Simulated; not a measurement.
# Nb₂CAs: crystal structure

Nb₂CAs (space group P6₃/mmc, No. 194), a = 3.299 Å and c = 11.906 Å. Cell and atoms were relaxed with PBEsol.

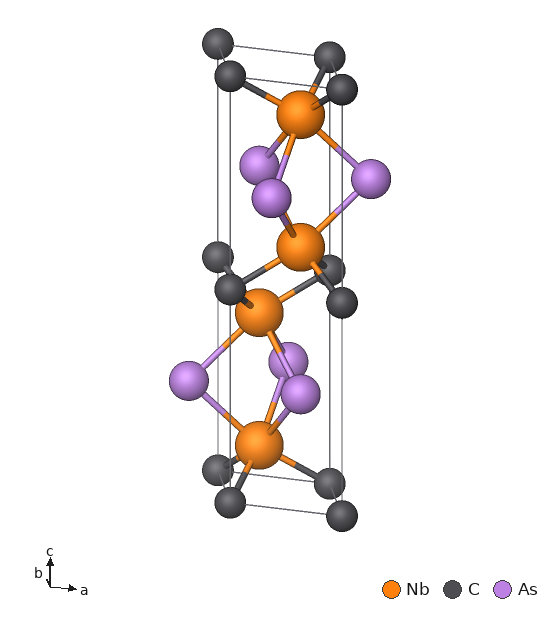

The frame is the conventional cell. Atoms beyond the cell are drawn where they complete the neighbours of those inside.

Each Nb has three C and three As neighbours, three at 2.21 Å and three at 2.66 Å. Each C is bound to six Nb. Each As is bound to six Nb. The bonds link all atoms into one three-dimensional net.

The conventional cell holds 2 formula units in 112.2 Å³, which makes a density of 8.07 g/cm³. The run says nothing on whether this crystal structure is the stable one.

The run (cell relaxation, PBEsol, Nb2AsC, 8 atoms, k-mesh 12×12×4, cutoff 420 eV) took 14 s on 8 threads of Intel Xeon Platinum 8488C (Sapphire Rapids), shared host.
